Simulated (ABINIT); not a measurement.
**LiBr (Fm-3m): how ε∞ follows the gap**

The empty bands of LiBr (Fm-3m) are shifted up rigidly by Δ, and ε∞ is computed for each shift.

Cell: a, b, c = 3.890, 3.890, 3.890 Å (primitive vectors), 2 atoms.

Method: ABINIT 10.8.3, PBE, independent particles, k-mesh 10×10×10, Lorentzian half width 0.04 eV.

Launch of the response step: `optic optic.abi`. The series took 28 s in all, its band step included, on 4 threads of Arm Neoverse V2 (shared host).

| Δ (eV) | ε∞ |
| --- | --- |
| 0.00 | ? |
| 0.40 | 3.608 |
| 0.80 | 3.496 |
| 1.20 | 3.393 |
| 1.60 | 3.299 |
| 2.00 | 3.213 |

With one effective transition at E₀ and fixed dipole strength, ε∞ − 1 = A/(E₀ + Δ), so 1/(ε∞ − 1) is linear in Δ.

Working, on the rows shown:

| x = Δ (eV) | y = 1/(ε∞ − 1) |
| --- | --- |
| 0.4 | 0.383436 |
| 0.8 | 0.400641 |
| 1.2 | 0.417885 |
| 1.6 | 0.434972 |
| 2 | 0.451875 |

Means: x̄ = 1.2, ȳ = 0.41776. Σ(x − x̄)(y − ȳ) = 0.06848, Σ(x − x̄)² = 1.6. Slope = 0.06848 / 1.6 = 0.0428; intercept = ȳ − slope · x̄ = 0.3664. Turned back into ε∞, the line misses the rows shown by at most 0.00071.

Task: Fill in the last column of the withheld row.

Result: At x = 0 the line gives y = 0.3664, that is 3.729. The run gave 3.731, so the extrapolation is off by 0.0017, 0.3 % of the range in the table.

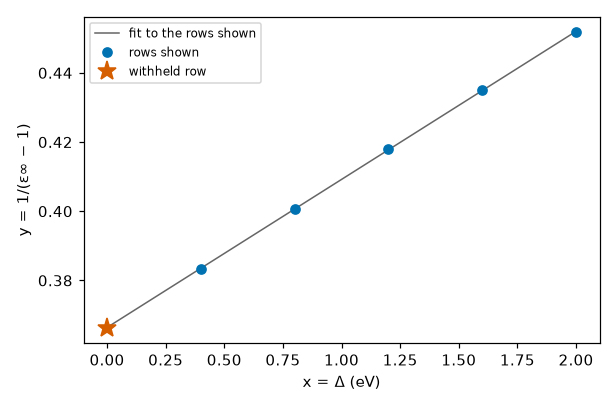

Refitted with all rows, the slope is 0.04289 and the intercept 0.36628. These give E₀ = intercept/slope = 8.5 eV, far above the least direct gap of 4.94 eV: most of the screening comes from transitions well over the edge. Over the first step ε∞ falls by 8 % per eV. Excitons are left out and so are local fields; PBE gaps are as a rule too small. The values come from a sum over the points of one k-mesh and carry its error, which grows as the direct gap shrinks. Spin-orbit coupling is left out.
